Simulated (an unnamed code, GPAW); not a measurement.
# TiTe2 (model structure) sheet: optical absorption, part 2 of 2

A sheet has no bulk dielectric constant, so the results for TiTe2 (model structure) are given per area. The structure is a model built here, which may or may not match a known phase. The cell is first relaxed with the unnamed code.

GPAW 26.7.0; DFT, PBE, plane-wave PAW (GPAW data sets), scalar-relativistic, RPA, optical limit.

So far: Set-up; Relaxation.

## (3) Ground state

First the ground state: is it a metal or has it a gap?

This step: DFT, PBE, plane-wave PAW (GPAW data sets), scalar-relativistic, ground state (GPAW 26.7.0).

The cell differs from the one that the last finished run ended in (c 30.548 → 19.478 Å).

gs.py

```python
from ase import Atoms
from ase.dft.bandgap import bandgap
from gpaw import GPAW, PW, FermiDirac

atoms = Atoms(['Te', 'Te', 'Ti'],
              cell=[[3.756672794368, 0.000000000000, 0.000000000000],
                    [-1.878336397184, 3.253374073628, 0.000000000000],
                    [0.000000000000, 0.000000000000, 19.478215740000]],
              scaled_positions=[[0.333333333333, 0.666666666667, 0.410582881100],
                                [0.666666666667, 0.333333333333, 0.589417118900],
                                [1.000000000000, 1.000000000000, 0.500000000000]],
              pbc=[True, True, False])
atoms.calc = GPAW(mode=PW(450), xc='PBE', kpts={'size': (7, 7, 1), 'gamma': True},
                  occupations=FermiDirac(0.05), maxiter=150, txt='gs.txt')
print('energy (eV)', atoms.get_potential_energy())
print('Fermi level (eV)', atoms.calc.get_fermi_level())
print('valence electrons', atoms.calc.get_number_of_electrons())
print('gap (eV)', bandgap(atoms.calc, output=None)[0])
print('direct gap (eV)', bandgap(atoms.calc, direct=True, output=None)[0])
atoms.calc.write('gs.gpw')
```

Started as:

```
$ OMP_NUM_THREADS=1 python gs.py
```

Numbers of over 12 decimals in the logs are rounded to 6 here.

What it wrote:

```text
__  _  _
 | _ |_)|_||  |
 |__||  | ||/\| - 26.7.0

Versions:
  Python: 3.12.14
  ASE:    3.29.0
  Numpy:  2.5.5
  Scipy:  1.18.1
  Libxc:  7.0.0

Input parameters:
  mode=PW(ecut=450.000000),
  kpts=MonkhorstPack(size=(7, 7, 1), gamma=True),
  maxiter=150,
  occupations=Occupations(name='fermi-dirac', width=0.05, fixmagmom=False),
  xc=XC(name='PBE')

Diagonalizing LCAO Hamiltonian
Converting LCAO to pw mode

            Te
             Ti

        Te

Atoms  # Å, Bohr magnetons
|   | symbol |         x |        y |         z |    initial magnetic moments |
| 0 |     Te | -0.000000 | 2.168916 |  7.997422 | ( 0.0000,  0.0000,  0.0000) |
| 1 |     Te |  1.878336 | 1.084458 | 11.480794 | ( 0.0000,  0.0000,  0.0000) |
| 2 |     Ti |  1.878336 | 3.253374 |  9.739108 | ( 0.0000,  0.0000,  0.0000) |

Unit cell  # Å
| periodic |         x |        y |         z |   lengths |     angles |
|      yes |  3.756673 | 0.000000 |  0.000000 |  3.756673 |  90.000000 |
|      yes | -1.878336 | 3.253374 |  0.000000 |  3.756673 |  90.000000 |
|       no |  0.000000 | 0.000000 | 19.478216 | 19.478216 | 120.000000 |

Number of symmetries: 12
Symmetry operations  # r_c * U_cc + t_c -> r_c
|    | kind |            matrix            |
|  0 |  σ   |  1, 1, 0,  0,-1, 0,  0, 0, 1 |
|  1 |  S6  |  1, 1, 0, -1, 0, 0,  0, 0,-1 |
|  2 |  E   |  1, 0, 0,  0, 1, 0,  0, 0, 1 |
|  3 |  C2  |  1, 0, 0, -1,-1, 0,  0, 0,-1 |
|  4 |  C2  |  0, 1, 0,  1, 0, 0,  0, 0,-1 |
|  5 |  C3  |  0, 1, 0, -1,-1, 0,  0, 0, 1 |
|  6 |  S6  |  0,-1, 0,  1, 1, 0,  0, 0,-1 |
|  7 |  σ   |  0,-1, 0, -1, 0, 0,  0, 0, 1 |
|  8 |  σ   | -1, 0, 0,  1, 1, 0,  0, 0, 1 |
|  9 |  i   | -1, 0, 0,  0,-1, 0,  0, 0,-1 |
| 10 |  C3  | -1,-1, 0,  1, 0, 0,  0, 0, 1 |
| 11 |  C2  | -1,-1, 0,  0, 1, 0,  0, 0,-1 |

BZ-sampling:
  Number of BZ points: 49
  Number of IBZ points: 8

  Monkhorst-Pack size: [7, 7, 1]
  Monkhorst-Pack shift: [0, 0, 0]

K-points  # in reciprocal-cell coordinates
|   |                                coordinates |     weight |
| 0 | (  0.00000000,   0.00000000,   0.00000000) | 0.02040816 |
| 1 | (  0.14285714,   0.00000000,   0.00000000) | 0.12244898 |
| 2 | (  0.28571429,  -0.14285714,   0.00000000) | 0.12244898 |
| 3 | (  0.28571429,   0.00000000,   0.00000000) | 0.12244898 |
| 4 | (  0.42857143,  -0.14285714,   0.00000000) | 0.24489796 |
| 5 | (  0.42857143,   0.00000000,   0.00000000) | 0.12244898 |
| 6 | (  0.42857143,   0.28571429,   0.00000000) | 0.12244898 |
| 7 | (  0.42857143,   0.42857143,   0.00000000) | 0.12244898 |

Plane wave coefficients: 5203
Cutoff: 450.000000 eV

Spin-components: 1 (collinear spins)
Bands:           19
Projectors:      16
Spin-degeneracy: 2
Datatype:        complex128

Parallelization:
  kpt:    1
  domain: 1
  band:   1

Density:
  Valence electrons: 24.0
  Components: 1
  Grid points: [20 20 96]
  Charge: 0.0  # |e|

Potential:
  Grid points: [20 20 96]

species:
  Te:
    name:    Tellurium
    id:
    Z:       52.0
    valence: 6
    core:    46
    charge:  0.0  # [|e|]
    compensation charges:
      type: gauss
      rc: 0.36  # [Å]
      lmax: 2
    cutoffs:
      filter: 2.09  # [Å]
      core: 3.17  # [Å]
    projectors
    | kind |    occ | energy [eV] | rcut [Å] |
    |   5s |  2.000 |     -15.089 |    1.180 |
    |   5p |  4.000 |      -5.955 |    1.196 |
    |    s |        |      12.123 |    1.180 |
    |    p |        |      21.256 |    1.196 |
    |    d |        |       0.000 |    1.238 |

    Using partial waves for Te as LCAO basis

  Ti:
    name:    Titanium
    id:
    Z:       22.0
    valence: 12
    core:    10
    charge:  0.0  # [|e|]
    compensation charges:
      type: gauss
      rc: 0.38  # [Å]
      lmax: 2
    cutoffs:
      filter: 2.23  # [Å]
      core: 1.02  # [Å]
    projectors
    | kind |    occ | energy [eV] | rcut [Å] |
    |   3s |  2.000 |     -62.623 |    1.270 |
    |   4s |  2.000 |      -4.466 |    1.270 |
    |   3p |  6.000 |     -38.862 |    1.058 |
    |   4p |  0.000 |      -1.466 |    1.058 |
    |   3d |  2.000 |      -4.258 |    1.058 |
    |    d |        |      22.953 |    1.058 |

    Using partial waves for Ti as LCAO basis

Reference energy: -392805.381149  # eV

eigensolver:
  PPCG
  Converge bands: occupied
  niter=2

density mixing:
  MSR1-Mixer
  Pratt-step length: 0.05
  Maximum mixing coefficient: 0.75
  Old densities: 10
  SVD Regularization: 0.005
  Good broyden scale: 1.0
  Trust region scale: 1.0
  Backstep threshold: 4.0
  History deletion threshold: 6.0
  Fourier metric: weight=20.0, sigma=0.015

occupation numbers:
  Fermi-Dirac:
    width: 0.0500  # eV

poisson solver:
  ecut: 3600.000000  # eV

xc functional:
  name: PBE with 2 nearest neighbor stencil

convergence criteria:
- Maximum [total energy] change in last 3 cyles: 0.0005 eV / valence electron
- Maximum integral of absolute [dens]ity change: 0.0001 electrons / valence electron
- Maximum integral of absolute [eigenst]ate change: 4e-08 eV^2 / valence electron
maximum number of iterations: 150

SCF iterations
|iter     |      energy | eigst |  dens |
|iter:   1||  -15.301711 | +0.01 |       |
|iter:   2||  -15.262808 | -2.03 | -1.20 |
|iter:   3||  -15.137751 | -1.60 | -1.23 |
|iter:   4||  -15.394250 | -1.78 | -1.59 |
|iter:   5||  -15.108280 | -1.93 | -1.26 |
|iter:   6||  -15.110972 | -3.36 | -2.08 |
|iter:   7||  -15.110794c| -4.11 | -2.69 |
|iter:   8||  -15.110806c| -4.93 | -3.30 |
|iter:   9||  -15.110807c| -5.66 | -3.94 |
|iter:  10||  -15.110807c| -6.12 | -4.51c|
|iter:  11||  -15.110807c| -6.64 | -5.00c|
|iter:  12||  -15.110807c| -7.04 | -5.39c|
|iter:  13||  -15.110807c| -7.44c| -5.89c|

Converged in 13 steps
Energy contributions relative to reference atoms: (reference = -392805.381149)

Energy contributions:
  Kinetic:          24.094021
  Coulomb:         -25.014689
  Zero:              0.287554
  External:          0.000000
  Xc:              -14.468507
  Entropy:          -0.018372
  Spinorbit:         0.000000
  ----------------------------
  Free energy:     -15.119994
  Extrapolated:    -15.110807

dipole moment: (-17.925078, 10.348926, -0.000552)  # |e|*Ang

Fermi level: -1.055
Eigenvalues  # (at kpt = [0.000, 0.000, 0.000])
| band index |      eig [eV] | occ [0-2] |
|          0 |       -58.510 |     2.000 |
|        ... |               |           |
|          2 |       -34.761 |     2.000 |
|          3 |       -34.731 |     2.000 |
|          4 |       -12.973 |     2.000 |
|          5 |       -12.150 |     2.000 |
|          6 |        -5.204 |     2.000 |
|          7 |        -2.471 |     2.000 |
|          8 |        -2.471 |     2.000 |
|          9 |        -2.418 |     2.000 |
|         10 |        -0.577 |     0.000 |
|         11 |        -0.577 |     0.000 |
|         12 |        -0.495 |     0.000 |
|         13 |         0.136 |     0.000 |
|         14 |         0.136 |     0.000 |
|         15 |         2.361 |     0.000 |
|         16 |         2.361 |     0.000 |
|         17 |         3.128 |     0.000 |
|         18 |         3.573 |     0.000 |

No gap
No difference between direct/indirect transitions
vacuum-level: 3.864  # V

--- standard output ---
energy (eV) -15.110807
Fermi level (eV) -1.055377
valence electrons 24.0
gap (eV) 0.0
direct gap (eV) 0.0
```

Read-outs, printed or worked out from the files:

| Quantity | Value |
| --- | --- |
| energy | -15.11 eV |
| Fermi energy | -1.055 eV |
| electrons | 24 |

There are states at the Fermi level within the smearing, so the occupations stay smeared and the carriers get a Drude term.

## (4) Bands for the response

At the fixed density, many empty bands are solved on the mesh of the response, since the spectrum sums over them.

This step: DFT, PBE, plane-wave PAW (GPAW data sets), scalar-relativistic, bands at fixed density (GPAW 26.7.0).

nscf.py

```python
from ase.dft.bandgap import bandgap
from gpaw import GPAW, FermiDirac

calc = GPAW('gs.gpw').fixed_density(kpts={'size': (24, 24, 1), 'gamma': True}, nbands=57, convergence={'bands': 51},
                                    occupations=FermiDirac(0.05), txt='nscf.txt')
print('gap (eV)', bandgap(calc, output=None)[0])
print('direct gap (eV)', bandgap(calc, direct=True, output=None)[0])
print('top band over the Fermi level (eV)', min(calc.get_eigenvalues(kpt=k)[50] for k in range(len(calc.get_ibz_k_points()))) - calc.get_fermi_level())
calc.write('full.gpw', mode='all')
```

Started as:

```
$ OMP_NUM_THREADS=1 python nscf.py
```

What it wrote:

```text
Diagonalizing LCAO Hamiltonian
Converting LCAO to pw mode
convergence criteria:
- Maximum integral of absolute [eigenst]ate change: 4e-08 eV^2 / valence electron
maximum number of iterations: 150

SCF iterations
|iter     |      energy | eigst |  dens |
|iter:   1||             | +3.50 |       |
|iter:   2||             | +2.11 |       |
|iter:   3||             | +1.20 |       |
|iter:   4||             | +0.09 |       |
|iter:   5||             | -0.87 |       |
|iter:   6||             | -1.76 |       |
|iter:   7||             | -2.54 |       |
|iter:   8||             | -3.29 |       |
|iter:   9||             | -3.96 |       |
|iter:  10||             | -4.64 |       |
|iter:  11||             | -5.26 |       |
|iter:  12||             | -5.90 |       |
|iter:  13||             | -6.44 |       |
|iter:  14||             | -6.97 |       |
|iter:  15||             | -7.36 |       |
|iter:  16||             | -7.75c|       |
SCF steps: 16
  __  _  _
 | _ |_)|_||  |
 |__||  | ||/\| - 26.7.0

Versions:
  Python: 3.12.14
  ASE:    3.29.0
  Numpy:  2.5.5
  Scipy:  1.18.1
  Libxc:  7.0.0

Input parameters:
  mode=PW(ecut=450.000000),
  convergence={'bands': 51},
  gpts=array([20, 20, 96]),
  kpts=MonkhorstPack(size=(24, 24, 1), gamma=True),
  maxiter=150,
  nbands=57,
  occupations=Occupations(name='fermi-dirac', width=0.05, fixmagmom=False),
  parallel={},
  xc=XC(name='PBE')

--- standard output ---
gap (eV) 0.0
direct gap (eV) 0.0
top band over the Fermi level (eV) 16.644157
```

## (5) Dielectric function, RPA

Local fields let the induced charge screen the field inside the cell, which as a rule lowers ε, most along directions where the density is uneven.

This step: DFT, PBE, plane-wave PAW (GPAW data sets), scalar-relativistic, RPA, optical limit (GPAW 26.7.0).

df.py

```python
from gpaw.response.df import DielectricFunction

df = DielectricFunction('full.gpw', frequencies={'type': 'nonlinear', 'domega0': 0.03, 'omega2': 8},
                        ecut=50,
                        eta=0.1,
                        nbands=51,
                        truncation='2D',
                        rate=0.2,
                        txt='df.txt')
for direction in ['x', 'z']:
    df.get_polarizability(xc='RPA', direction=direction, filename=f'df_{direction}.csv')
```

Started as:

```
$ OMP_NUM_THREADS=1 python df.py
```

What it wrote:

```text
Using integrator: PointIntegrator
NonLinearFrequencyDescriptor(from 0.000 to 76.487 eV, 515 points)
Nonperiodic BCs:  [False False  True]
Using integrator: PointIntegrator
NonLinearFrequencyDescriptor(from 0.000 to 76.487 eV, 515 points)
Nonperiodic BCs:  [False False  True]
Using integrator: PointIntegrator

Calculating chi0 body with:
    Ground state adapter containing:
    Number of spins: 1
    Number of kpoints: 576
    Number of irreducible kpoints: 61
    Number of completely occupied states: 10
    Number of partially occupied states: 13

    Linear response parametrization:
    q_c: [0.0, 0.0, 0.0]
    Number of frequency points: 515
    Planewave cutoff: 50.0
    Number of bands: 51
    Number of planewaves: 191
    Broadening (eta): 0.1

Integrating chi0 body.

Symmetries of q_c:
    Direct symmetries (Uq -> q): 12
    Indirect symmetries (TUq -> q): 0
In total 12 allowed symmetries.

61 groups of equivalent kpoints. 89.409722% reduction.

Integral kind: spectral function

Calculating chi0 optical extensions with:
    Ground state adapter containing:
    Number of spins: 1
    Number of kpoints: 576
    Number of irreducible kpoints: 61
    Number of completely occupied states: 10
    Number of partially occupied states: 13

    Linear response parametrization:
    Number of frequency points: 515
    Planewave cutoff: 50.0
    Number of bands: 51
    Number of planewaves: 191
    Broadening (eta): 0.1
Integrating chi0 head and wings.

Symmetries of q_c:
    Direct symmetries (Uq -> q): 12
    Indirect symmetries (TUq -> q): 0
In total 12 allowed symmetries.

61 groups of equivalent kpoints. 89.409722% reduction.

Integral kind: spectral function wings

Calculating drude chi0 with:
    Number of frequency points:515
    Plasma frequency decay rate: 0.2 eV

    Ground state adapter containing:
    Number of spins: 1
    Number of kpoints: 576
    Number of irreducible kpoints: 61
    Number of completely occupied states: 10
    Number of partially occupied states: 13

Symmetries of q_c:
    Direct symmetries (Uq -> q): 12
    Indirect symmetries (TUq -> q): 0
In total 12 allowed symmetries.

61 groups of equivalent kpoints. 89.409722% reduction.

Integral kind: intraband
Plasma frequency:
[[1.86-0.j 0.  +0.j 0.  +0.j]
 [0.  +0.j 1.86-0.j 0.  +0.j]
 [0.  +0.j 0.  +0.j 0.  +0.j]]
```

Numbers from this step:

| Property | Result |
| --- | --- |
| strongest absorbance peak | 7.775 eV |
| peak absorbance | 13.14 % |

Some rows of df_x.csv (energy; Re and Im without local fields; Re and Im with them):

```text
0.000000, 163.126055, -0.000000, 162.192691, -0.000000
0.460735, 11.428529, 35.429905, 10.664209, 34.364489
0.943989, -11.161123, 14.738926, -11.240294, 15.856716
1.451455, -0.188682, 5.817337, -0.685055, 5.863723
1.984998, 1.628232, 5.740653, 1.130476, 5.531375
2.546682, 1.933018, 4.920967, 1.564973, 4.562726
3.138794, 1.694290, 8.068117, 1.573487, 7.379938
3.763875, 0.120252, 5.548500, 0.192074, 5.020283
4.424758, -1.917676, 3.980244, -1.930792, 3.975704
5.124608, -0.867164, 2.070972, -1.014392, 2.034478
5.866977, 0.160191, 1.384434, -0.123926, 1.315730
6.655862, 0.648753, 3.005944, 0.454352, 2.687479
7.495775, 0.102456, 3.403276, -0.083125, 2.828656
8.391833, -1.638401, 2.896468, -1.339340, 2.397126
9.349861, -1.619390, 1.548061, -1.397207, 1.333970
10.376517, -1.334089, 1.128638, -1.112142, 0.964361
11.479449, -1.167141, 0.921098, -0.919326, 0.804648
12.667487, -1.163839, 0.651578, -0.892723, 0.678882
13.950874, -0.987634, 0.379828, -0.712530, 0.491812
15.341572, -0.791010, 0.243998, -0.677937, 0.446352
```

The absorbance of the free sheet, E ∥ x has structure finer than the step of the table below, so its rows give means over 1 eV, whole bins alone (the curve runs from 0.619 to 16.5 eV). Peaks (eV: height): 3.2: 13.0, 4.0: 12.8, 7.8: 13.1.

Table of absorbance of the free sheet, E ∥ x by photon energy; means over each step:

| photon energy (eV) | absorbance of the free sheet, E ∥ x (%) |
| --- | --- |
| 2 | 5.97 |
| 3 | 9.78 |
| 4 | 11.1 |
| 5 | 7.00 |
| 6 | 6.06 |
| 7 | 10.4 |
| 8 | 12.1 |
| 9 | 8.77 |
| 10 | 6.90 |
| 11 | 5.86 |
| 12 | 5.42 |
| 13 | 4.59 |
| 14 | 4.24 |
| 15 | 4.21 |
| 16 | 3.56 |

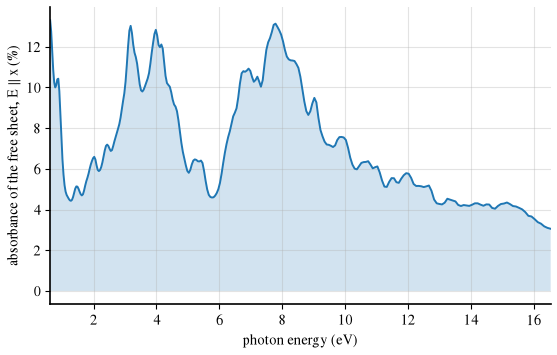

Absorbance of the free sheet, E ∥ x against photon energy.

The Im polarisability per area has structure finer than the step of the table below, so its rows give means over 1 eV, whole bins alone (the curve runs from 0.619 to 16.5 eV). Peaks (eV: height): E ∥ x 3.2: 7.44, 4.0: 5.84, 7.7: 3.08.

The Im polarisability per area by photon energy; means over each step:

| photon energy (eV) | E ∥ x (Å) | E ∥ z (Å) |
| --- | --- | --- |
| 2 | 5.01 | 0.00713 |
| 3 | 5.67 | 0.00775 |
| 4 | 4.93 | 0.0100 |
| 5 | 2.40 | 0.0284 |
| 6 | 1.68 | 0.0735 |
| 7 | 2.62 | 0.0799 |
| 8 | 2.73 | 0.0866 |
| 9 | 1.70 | 0.138 |
| 10 | 1.17 | 0.190 |
| 11 | 0.893 | 0.190 |
| 12 | 0.753 | 0.210 |
| 13 | 0.584 | 0.274 |
| 14 | 0.498 | 0.336 |
| 15 | 0.460 | 0.484 |
| 16 | 0.364 | 0.741 |

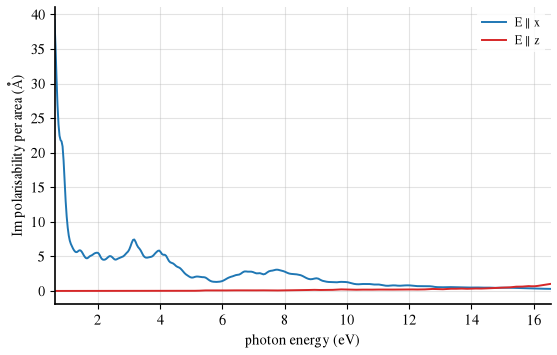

Im polarisability per area, plotted against photon energy.

Re polarisability per area against photon energy:

| photon energy (eV) | E ∥ x (Å) | E ∥ z (Å) |
| --- | --- | --- |
| 1 | -10.1 | 0.451 |
| 2 | 1.05 | 0.460 |
| 3 | 2.50 | 0.466 |
| 4 | -0.936 | 0.484 |
| 5 | -1.41 | 0.523 |
| 6 | 0.235 | 0.523 |
| 7 | -0.266 | 0.529 |
| 8 | -1.15 | 0.571 |
| 9 | -1.35 | 0.570 |
| 10 | -1.25 | 0.550 |
| 11 | -1.06 | 0.591 |
| 12 | -0.911 | 0.635 |
| 13 | -0.831 | 0.682 |
| 14 | -0.705 | 0.755 |
| 15 | -0.657 | 0.863 |
| 16 | -0.681 | 0.874 |

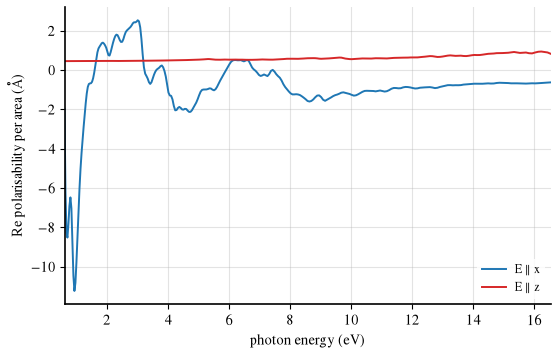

Re polarisability per area, plotted against photon energy.

## (6) Outcome

| Quantity | Value |
| --- | --- |
| strongest absorbance peak | 7.77 eV |
| peak absorbance | 13.1 % |

At this level (PBE, RPA) the TiTe2 sheet is metallic or nearly so and absorbs 6.1 % of green light at normal incidence. In the base run the highest peak of the absorbance, the carriers’ rise at the lowest energies apart, is 13.1 % of normally incident light, at 7.77 eV (E ∥ x, up to 17 eV). The carriers' damping of 0.2 eV is typed, not computed; it shapes the response at the lowest energies. Spin-orbit coupling is left out although heavy atoms are present. The sum runs over mesh points, so small or evenly spaced maxima can still be ripples of the mesh. The curves end at 17 eV, about where the summed bands run out. GPAW gives the polarisability directly, with the Coulomb interaction cut off across the sheet. In this version of GPAW the matrix elements of the optical limit are incomplete, which can lower ε − 1 by up to a tenth where first-row anions or d states rule, and shift it by more in d metals. GPAW's carrier term has the form −ωp²/(ω + i·rate)², which damps like twice the rate and fails at low energy, so the curves leave the lowest energies out.

[Machine, clock and banner lines and Python warnings are left out of the logs.]

[Logs are printed without paths, hosts, clocks, repeated set-up lines and the standing remarks that a program may print on its own settings, such as how far it seeks lower states.]

[Hosts, paths, dates, database ids (printed as entryN), source tags and the programs' standing remarks are cut or masked in the printed files.]
